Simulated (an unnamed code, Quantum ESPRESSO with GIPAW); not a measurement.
## Ca3SiO5: NMR parameters from first principles

Aim: the magnetic shielding tensor of every site in Ca3SiO5 and the field gradients at its nuclei.

Method: DFT, PBEsol, plane-wave PAW (pslibrary 1.0.0 recipes), scalar-relativistic, GIPAW; a patched development version of the program, in Quantum ESPRESSO with GIPAW 8.0dev (patched build).

### 1. Set-up

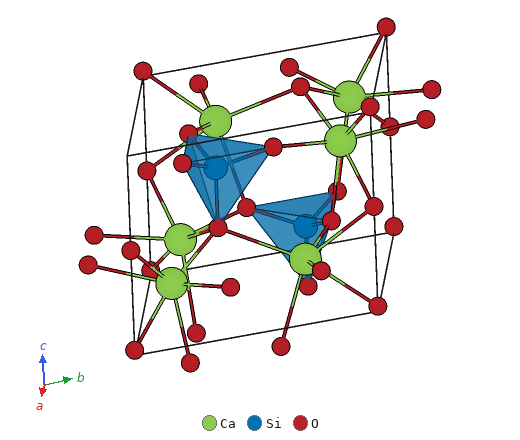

The starting structure, seen slightly off an axis (calcium green, silicon blue, oxygen red). Bonds to atoms that aren't drawn are left out. Some periodic images of atoms are drawn too.

The cell is a computed entry of the Materials Project; it need not be the form that is stable at ambient conditions.

This structure had its atoms relaxed beforehand (DFT, PBEsol, plane-wave PAW (pslibrary 1.0.0 recipes), Quantum ESPRESSO with GIPAW), starting from the database entry, since shieldings follow bond lengths closely.

### 2. Self-consistent run

The shielding is a linear response of the occupied states, which this run provides. It is converged far beyond what an energy needs, since the response uses the wavefunctions themselves. No empty states are asked for: the response is solved without them. The mesh has a spacing of 0.29 Å⁻¹ at most. The PAW files were made with ld1.x from the pslibrary 1.0.0 recipes, with GIPAW reconstruction switched on.

Input file scf.in:

```
&control
  calculation = 'scf'
  prefix = 'x'
  outdir = './tmp/'
  pseudo_dir = './'
/
&system
  ibrav = 0
  nat = 18
  ntyp = 3
  ecutwfc = 55
  ecutrho = 330
  nbnd = 64
/
&electrons
  conv_thr = 1.0d-10
  mixing_beta = 0.7
  electron_maxstep = 100
/
ATOMIC_SPECIES
  Ca 40.078 Ca.pbesol-spn-kjpaw_psl.1.0.0-gipaw.UPF
  Si 28.085 Si.pbesol-n-kjpaw_psl.1.0.0-gipaw.UPF
  O 15.999 O.pbesol-n-kjpaw_psl.1.0.0-gipaw.UPF
CELL_PARAMETERS angstrom
  7.25092383 0.00000000 0.00000000
  -3.62546192 6.27948424 0.00000000
  0.00000000 0.00000000 5.55778500
ATOMIC_POSITIONS crystal
  Ca 0.15016317 0.30032636 0.76828955
  Ca 0.69967364 0.84983682 0.76828955
  Ca 0.84983682 0.15016317 0.26828955
  Ca 0.15016317 0.84983682 0.76828955
  Ca 0.30032636 0.15016317 0.26828955
  Ca 0.84983682 0.69967364 0.26828955
  Si 0.33333333 0.66666667 0.23425540
  Si 0.66666667 0.33333333 0.73425540
  O 0.20903145 0.41806291 0.33317367
  O 0.58193709 0.79096854 0.33317367
  O 0.33333333 0.66666667 0.93382432
  O 0.20903145 0.79096854 0.33317367
  O 0.79096854 0.20903145 0.83317367
  O 0.66666667 0.33333333 0.43382432
  O 0.41806291 0.20903145 0.83317367
  O -0.00000000 -0.00000000 0.52618963
  O 0.00000000 0.00000000 0.02618963
  O 0.79096854 0.58193709 0.83317367
K_POINTS automatic
  4 4 4 0 0 0
```

Run with:

```console
mpirun -np 4 pw.x -nk 4 -in scf.in > scf.out
```

The log of the run:

```text
using ibrav=0 with symmetry is DISCOURAGED, use correct ibrav instead

     bravais-lattice index     =            0
     lattice parameter (alat)  =      13.7023  a.u.
     unit-cell volume          =    1707.7161 (a.u.)^3
     number of atoms/cell      =           18
     number of atomic types    =            3
     number of electrons       =       128.00
     number of Kohn-Sham states=           64
     kinetic-energy cutoff     =      55.0000  Ry
     charge density cutoff     =     330.0000  Ry
     scf convergence threshold =      1.0E-10
     mixing beta               =       0.7000
     number of iterations used =            8  plain     mixing
     Exchange-correlation= SLA-PW-PSX-PSC
                           (   1   4  10   8   0   0   0)
[...]
Ca               10.00    40.07800     Ca( 1.00)
     Si                4.00    28.08500     Si( 1.00)
     O                 6.00    15.99900     O ( 1.00)

     12 Sym. Ops. (no inversion) found ( 6 have fractional translation)
[...]
number of k points=    12
[...]
Dense  grid:   172987 G-vectors     FFT dimensions: (  80,  80,  64)

     Smooth grid:    94105 G-vectors     FFT dimensions: (  72,  72,  50)

     Check: negative core charge=   -0.000004

     Initial potential from superposition of free atoms

     starting charge     127.9713, renormalised to     128.0000
     Starting wfcs are   96 randomized atomic wfcs

     Self-consistent Calculation

     iteration #  1     ecut=    55.00 Ry     beta= 0.70
     Davidson diagonalization with overlap
     ethr =  1.00E-02,  avg # of iterations =  1.0

     total energy              =   -1291.55544158 Ry
     estimated scf accuracy    <       6.54938968 Ry

     iteration #  2     ecut=    55.00 Ry     beta= 0.70
     Davidson diagonalization with overlap
     ethr =  5.12E-03,  avg # of iterations = 11.9

     total energy              =   -1293.69755346 Ry
     estimated scf accuracy    <      13.72870624 Ry

     iteration #  3     ecut=    55.00 Ry     beta= 0.70
     Davidson diagonalization with overlap
     ethr =  5.12E-03,  avg # of iterations =  6.8

     total energy              =   -1295.61620931 Ry
     estimated scf accuracy    <       1.52878448 Ry

[...]
total energy              =   -1296.23000382 Ry
[...]
iteration # 47     ecut=    55.00 Ry     beta= 0.70
     Davidson diagonalization with overlap
     ethr =  1.00E-13,  avg # of iterations =  1.2

     total energy              =   -1296.23000382 Ry
     estimated scf accuracy    <          1.0E-10 Ry

     iteration # 48     ecut=    55.00 Ry     beta= 0.70
     Davidson diagonalization with overlap
     ethr =  1.00E-13,  avg # of iterations =  2.0

     End of self-consistent calculation
     [one-electron energies left out]

!    total energy              =   -1296.23000382 Ry
     total all-electron energy =    -10815.457316 Ry
     estimated scf accuracy    <          4.1E-11 Ry

     The total energy is the sum of the following terms:
     one-electron contribution =    -275.20817734 Ry
     hartree contribution      =     205.82808267 Ry
     xc contribution           =    -159.42520211 Ry
     ewald contribution        =    -556.26762506 Ry
     one-center paw contrib.   =    -511.15708198 Ry

     convergence has been achieved in  48 iterations
[...]
JOB DONE.
```

Elapsed: 8.4 min, on 4 MPI ranks of Arm Neoverse V1, shared host; peak memory 1.5 GiB.

It converged in 48 cycles to an estimated accuracy of 4e-11 Ry, on 12 irreducible k-points.

### 3. Shieldings

A uniform field breaks periodicity, so gipaw.x applies it as a wave of small q and takes the limit. It solves for the first-order states, builds the induced current and gets the field at each nucleus by Biot–Savart; the PAW spheres add what the smooth waves miss near the nuclei. pawproj makes the reconstruction use the PAW data sets' own projectors.

Input file nmr.in:

```
&inputgipaw
  job = 'nmr'
  prefix = 'x'
  tmp_dir = './tmp/'
  restart_mode = 'from_scratch'
  verbosity = 'low'
  q_gipaw = 0.01
  spline_ps = .true.
  conv_threshold = 1.0d-11
  use_nmr_macroscopic_shape = .false.
  pawproj(1) = .true.
  pawproj(2) = .true.
  pawproj(3) = .true.
/
```

Run with:

```console
mpirun -np 4 gipaw.x -in nmr.in > nmr.out
```

The log of the run:

```text
[banner, memory and clock lines left out]
[a note of our patched build left out]

     Parallelizing q-star over 1 images

     IMPORTANT: XC functional enforced from input :
     Exchange-correlation= PBESOL
                           (   1   4  10   8   0   0   0)
     Any further DFT definition will be discarded
     Please, verify this is what you really want

     Check: negative core charge=   -0.000004
[...]
projs nearly linearly dependent: l=0  n1,n2= 1, 2  s=  0.99168239
[...]
WARNING: some symmetry operations do not permute x, y and z, so the susceptibility and the shape term are
     wrong: all shieldings move alike (in wurtzite BN nosym gave 13 and 6 ppm more at 3 and 6 points an axis).
     Run pw.x with nosym, and raise the mesh until the susceptibility stays

     alpha_pv=     76.9782 eV

     spline_ps is .false., expect some extrapolation errors

     q-space interpolation up to    66.00 Rydberg

     GIPAW job: nmr
     NMR macroscopic correction: no
[...]
Computing the magnetic susceptibility     isolve=0    ethr=  0.1000E-10
     Starting from scratch
     k-point #    1 of    12      pool #  1    cpu time:       2.5
[...]
End of magnetic susceptibility calculation

     f-sum rule (1st term):
          -126.0737         -0.0000          0.0000
            -0.0000       -126.0737          0.0000
             0.0000          0.0000       -126.1115

     f-sum rule (2nd term):
            -3.3762         -0.0000         -0.0000
            -0.0000         -3.3762          0.0000
             0.0000         -0.0000         -3.3410

     f-sum rule (should be  -129.4490):
          -129.4499         -0.0000         -0.0000
            -0.0000       -129.4499          0.0000
             0.0000          0.0000       -129.4525

[... susceptibilities left out ...]
     Contributions to the NMR chemical shifts: -------------------------------

     Macroscopic shape contribution in ppm:                    0.00
             0.0000          0.0000          0.0000
             0.0000          0.0000          0.0000
             0.0000          0.0000          0.0000

     Core contribution in ppm:

     Atom  1  Ca  pos: ( -0.000000  0.260090  0.588889)  core sigma:        1264.01
     Atom  2  Ca  pos: (  0.274755  0.735980  0.588889)  core sigma:        1264.01
     Atom  3  Ca  pos: (  0.774755  0.130045  0.205642)  core sigma:        1264.01
     Atom  4  Ca  pos: ( -0.274755  0.735980  0.588889)  core sigma:        1264.01
     Atom  5  Ca  pos: (  0.225245  0.130045  0.205642)  core sigma:        1264.01
     Atom  6  Ca  pos: (  0.500000  0.605935  0.205642)  core sigma:        1264.01
     Atom  7  Si  pos: ( -0.000000  0.577350  0.179555)  core sigma:         836.91
     Atom  8  Si  pos: (  0.500000  0.288675  0.562802)  core sigma:         836.91
     Atom  9  O   pos: ( -0.000000  0.362053  0.255375)  core sigma:         270.50
     Atom 10  O   pos: (  0.186453  0.684999  0.255375)  core sigma:         270.50
     Atom 11  O   pos: ( -0.000000  0.577350  0.715770)  core sigma:         270.50
     Atom 12  O   pos: ( -0.186453  0.684999  0.255375)  core sigma:         270.50
     Atom 13  O   pos: (  0.686453  0.181027  0.638622)  core sigma:         270.50
     Atom 14  O   pos: (  0.500000  0.288675  0.332523)  core sigma:         270.50
     Atom 15  O   pos: (  0.313547  0.181027  0.638622)  core sigma:         270.50
     Atom 16  O   pos: (  0.000000  0.000000  0.403321)  core sigma:         270.50
     Atom 17  O   pos: (  0.000000  0.000000  0.020074)  core sigma:         270.50
     Atom 18  O   pos: (  0.500000  0.503972  0.638622)  core sigma:         270.50

     Bare contribution in ppm:

     Atom  1  Ca  pos: ( -0.000000  0.260090  0.588889)  bare sigma:          83.42
[...]
Atom  2  Ca  pos: (  0.274755  0.735980  0.588889)  bare sigma:          83.42
[...]
Atom  3  Ca  pos: (  0.774755  0.130045  0.205642)  bare sigma:          83.42
[...]
Atom  4  Ca  pos: ( -0.274755  0.735980  0.588889)  bare sigma:          83.42
[...]
Atom  5  Ca  pos: (  0.225245  0.130045  0.205642)  bare sigma:          83.42
[...]
Atom  6  Ca  pos: (  0.500000  0.605935  0.205642)  bare sigma:          83.42
[...]
Atom  7  Si  pos: ( -0.000000  0.577350  0.179555)  bare sigma:         -28.33
[...]
Atom  8  Si  pos: (  0.500000  0.288675  0.562802)  bare sigma:         -28.33
[...]
Atom  9  O   pos: ( -0.000000  0.362053  0.255375)  bare sigma:          22.66
[...]
Atom 10  O   pos: (  0.186453  0.684999  0.255375)  bare sigma:          22.66
[...]
Atom 11  O   pos: ( -0.000000  0.577350  0.715770)  bare sigma:          25.92
[...]
Atom 12  O   pos: ( -0.186453  0.684999  0.255375)  bare sigma:          22.66
[...]
Atom 13  O   pos: (  0.686453  0.181027  0.638622)  bare sigma:          22.66
[...]
Atom 14  O   pos: (  0.500000  0.288675  0.332523)  bare sigma:          25.92
[...]
Atom  9  O   pos: ( -0.000000  0.362053  0.255375)  para_oo sigma:          -0.57
[...]
Atom 10  O   pos: (  0.186453  0.684999  0.255375)  para_oo sigma:          -0.57
[...]
Atom 11  O   pos: ( -0.000000  0.577350  0.715770)  para_oo sigma:          -0.57
[...]
Atom 12  O   pos: ( -0.186453  0.684999  0.255375)  para_oo sigma:          -0.57
[...]
Atom 13  O   pos: (  0.686453  0.181027  0.638622)  para_oo sigma:          -0.57
[...]
Atom 14  O   pos: (  0.500000  0.288675  0.332523)  para_oo sigma:          -0.57
[...]
Atom 15  O   pos: (  0.313547  0.181027  0.638622)  para_oo sigma:          -0.57
[...]
Atom 16  O   pos: (  0.000000  0.000000  0.403321)  para_oo sigma:           2.16
[...]
Atom 17  O   pos: (  0.000000  0.000000  0.020074)  para_oo sigma:           2.16
[...]
Atom 18  O   pos: (  0.500000  0.503972  0.638622)  para_oo sigma:          -0.57
[...]
Paramagnetic US L_R Q_R contribution in ppm:

     Atom  1  Ca  pos: ( -0.000000  0.260090  0.588889)  para_lq sigma:         264.45
[...]
Atom  2  Ca  pos: (  0.274755  0.735980  0.588889)  para_lq sigma:         264.45
[...]
Atom  3  Ca  pos: (  0.774755  0.130045  0.205642)  para_lq sigma:         264.45
[...]
Atom  4  Ca  pos: ( -0.274755  0.735980  0.588889)  para_lq sigma:         264.45
[...]
Atom  5  Ca  pos: (  0.225245  0.130045  0.205642)  para_lq sigma:         264.45
[...]
Atom  6  Ca  pos: (  0.500000  0.605935  0.205642)  para_lq sigma:         264.45
[...]
Atom  7  Si  pos: ( -0.000000  0.577350  0.179555)  para_lq sigma:          -0.02
[...]
Atom  8  Si  pos: (  0.500000  0.288675  0.562802)  para_lq sigma:          -0.02
[...]
Atom  9  O   pos: ( -0.000000  0.362053  0.255375)  para_lq sigma:        -214.37
[...]
Atom 10  O   pos: (  0.186453  0.684999  0.255375)  para_lq sigma:        -214.37
[...]
Atom 11  O   pos: ( -0.000000  0.577350  0.715770)  para_lq sigma:        -214.95
[...]
Atom 12  O   pos: ( -0.186453  0.684999  0.255375)  para_lq sigma:        -214.37
[...]
Atom 13  O   pos: (  0.686453  0.181027  0.638622)  para_lq sigma:        -214.37
[...]
Atom 14  O   pos: (  0.500000  0.288675  0.332523)  para_lq sigma:        -214.95
[...]
Atom 15  O   pos: (  0.313547  0.181027  0.638622)  para_lq sigma:        -214.37
[...]
Atom 16  O   pos: (  0.000000  0.000000  0.403321)  para_lq sigma:        -228.65
[...]
Atom 17  O   pos: (  0.000000  0.000000  0.020074)  para_lq sigma:        -228.65
[...]
Atom 18  O   pos: (  0.500000  0.503972  0.638622)  para_lq sigma:        -214.37
[...]
Total NMR chemical shifts in ppm: ---------------------------------------
     (adopting the Simpson convention for anisotropy and asymmetry)-----------

     Atom  1  Ca  pos: ( -0.000000  0.260090  0.588889)  Total sigma:        1009.75
          1009.7627         -0.0000          0.0000
            -0.0000       1023.7550         16.7838
            -0.0000         25.5651        995.7229

     Ca      1    anisotropy:    -38.10    eta:    0.9988
[...]
Atom  2  Ca  pos: (  0.274755  0.735980  0.588889)  Total sigma:        1009.75
[... its tensor is left out ...]
     Atom  3  Ca  pos: (  0.774755  0.130045  0.205642)  Total sigma:        1009.75
[... its tensor is left out ...]
     Atom  4  Ca  pos: ( -0.274755  0.735980  0.588889)  Total sigma:        1009.75
[... its tensor is left out ...]
     Atom  5  Ca  pos: (  0.225245  0.130045  0.205642)  Total sigma:        1009.75
[... its tensor is left out ...]
     Atom  6  Ca  pos: (  0.500000  0.605935  0.205642)  Total sigma:        1009.75
[... its tensor is left out ...]
     Atom  7  Si  pos: ( -0.000000  0.577350  0.179555)  Total sigma:         386.52
           385.8425         -0.0000         -0.0000
            -0.0000        385.8425          0.0000
            -0.0000          0.0000        387.8633

     Si      7    anisotropy:      2.02    eta:    0.0000
[...]
Atom  8  Si  pos: (  0.500000  0.288675  0.562802)  Total sigma:         386.52
[... its tensor is left out ...]
     Atom  9  O   pos: ( -0.000000  0.362053  0.255375)  Total sigma:          87.59
            91.4204          0.0000         -0.0000
            -0.0000         93.4972         -8.7386
             0.0000        -11.4821         77.8658

     O       9    anisotropy:    -22.04    eta:    0.4792
[...]
Atom 10  O   pos: (  0.186453  0.684999  0.255375)  Total sigma:          87.59
[... its tensor is left out ...]
     Atom 11  O   pos: ( -0.000000  0.577350  0.715770)  Total sigma:          96.92
           117.4811         -0.0000          0.0000
            -0.0000        117.4811         -0.0000
            -0.0000          0.0000         55.7995

     O      11    anisotropy:    -61.68    eta:    0.0000
[...]
Atom 12  O   pos: ( -0.186453  0.684999  0.255375)  Total sigma:          87.59
[... its tensor is left out ...]
     Atom 13  O   pos: (  0.686453  0.181027  0.638622)  Total sigma:          87.59
[... its tensor is left out ...]
     Atom 14  O   pos: (  0.500000  0.288675  0.332523)  Total sigma:          96.92
[... its tensor is left out ...]
     Atom 15  O   pos: (  0.313547  0.181027  0.638622)  Total sigma:          87.59
[... its tensor is left out ...]
     Atom 16  O   pos: (  0.000000  0.000000  0.403321)  Total sigma:        -158.50
          -162.0104         -0.0000         -0.0000
            -0.0000       -162.0104         -0.0000
            -0.0000         -0.0000       -151.4771

     O      16    anisotropy:     10.53    eta:    0.0000
[...]
Atom 17  O   pos: (  0.000000  0.000000  0.020074)  Total sigma:        -158.50
[... its tensor is left out ...]
     Atom 18  O   pos: (  0.500000  0.503972  0.638622)  Total sigma:          87.59
[... its tensor is left out ...]
```

The job ended after 57 min (4 MPI ranks; peak memory 0.92 GiB).

The f-sum rule is met to 0.0035 of 129.4 (0.003 %). Converged shieldings require that this miss be small, but a small miss does not prove them. gipaw.x warns that with these symmetry operations the susceptibility and the shape term are unreliable; the other terms are not touched.

From the symmetric part of each tensor, with principal values σ11 ≤ σ22 ≤ σ33: σ_iso is their mean, the span is σ33 − σ11 and the skew 3(σ_iso − σ22)/span. (gipaw.x prints an anisotropy in another convention.)

| site | atom no. | atoms in cell | σ_iso (ppm) | span (ppm) | skew |
| --- | --- | --- | --- | --- | --- |
| Ca | 1 | 6 | 1010 | 51 | 0.00 |
| Si | 7 | 2 | 386.5 | 2.0 | 1.00 |
| O(1) | 9 | 6 | 87.6 | 25.6 | -0.45 |
| O(2) | 11 | 2 | 96.9 | 61.7 | -1.00 |
| O(3) | 16 | 2 | -158.5 | 10.5 | 1.00 |

The macroscopic shape term is switched off. For a spherical sample the valence susceptibility of this run would add about 7 ppm to every site, a rough estimate, since the susceptibility converges slowly and lacks part of the PAW terms, above all in hexagonal and trigonal cells. Differences within the crystal don't depend on it, but shieldings of different compounds can't be compared to better than a few ppm without it.

An axis of order three or more runs through Si, O(2) and O(3), so two principal values coincide and the skew is ±1. In this run the largest span is that of O(2) (site symmetry 3m), with principal values 55.8, 117.5 and 117.5 ppm. On O(1) the most shielded direction lies 7° off its short bond to Si. On O(2) the least shielded direction lies along its short bond to Si.

(Continued in part 2 of 2.)

[Banner, clock, file and message-heading lines were taken out of the pw.x and gipaw.x logs.]

[Logs are printed without paths, hosts, clocks, repeated set-up lines and the standing remarks that a program may print on its own settings, such as how far it seeks lower states.]

[Hosts, paths, dates, database ids (printed as entryN), source tags and the programs' standing remarks are cut or masked in the printed files.]

[Where no reference line passes its bar on scatter, no shift is given, so a measured shift of this compound may stand uncompared.]
